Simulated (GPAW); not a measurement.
# The band structure of AlP

AlP in the hexagonal space group P6₃mc, a = 3.863 Å and c = 6.341 Å. The bands below were computed with LDA in GPAW (a plane-wave cutoff of 450 eV). Dots are the computed points. Zero is the top of the valence band.

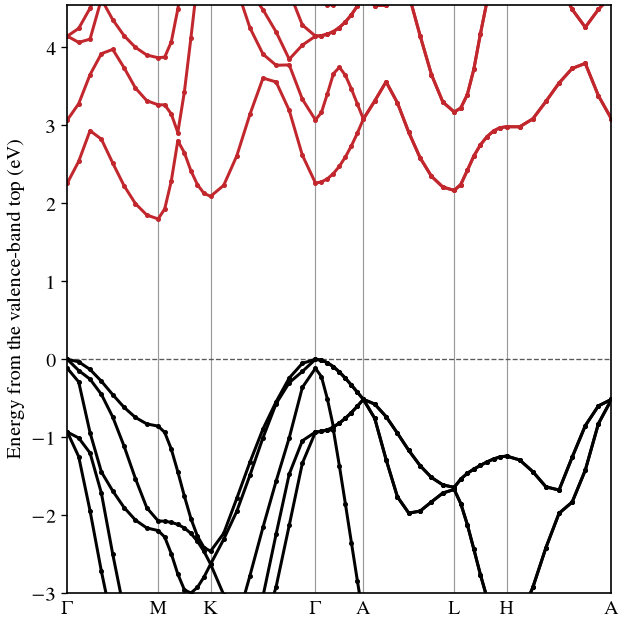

## Exercises

1. Where on the path does the valence band peak?
2. Where is the bottom of the conduction band?
3. Is the gap on this path direct, and how large is it?

## Answers

1. At Γ.
2. At M.
3. Indirect, 1.80 eV; the smallest vertical gap is 2.26 eV.

Gaps from LDA tend to fall short of measured ones, often by a third or more. This is not the usual form of AlP, which has the space group F4̄3m.

Wall times in the study that this comes from, which may hold more runs than are used here (GPAW, LDA, AlP, 4 atoms, cutoff 450 eV), all on 4 MPI ranks of Arm Neoverse V2, shared host:

| run | k-mesh | wall time |
| --- | --- | --- |
| SCF | 6×6×4 | 4.4 s |
| bands | – | 7.7 s |

Each time is that of one step. Some steps read the files of earlier runs, which need not all be listed here.
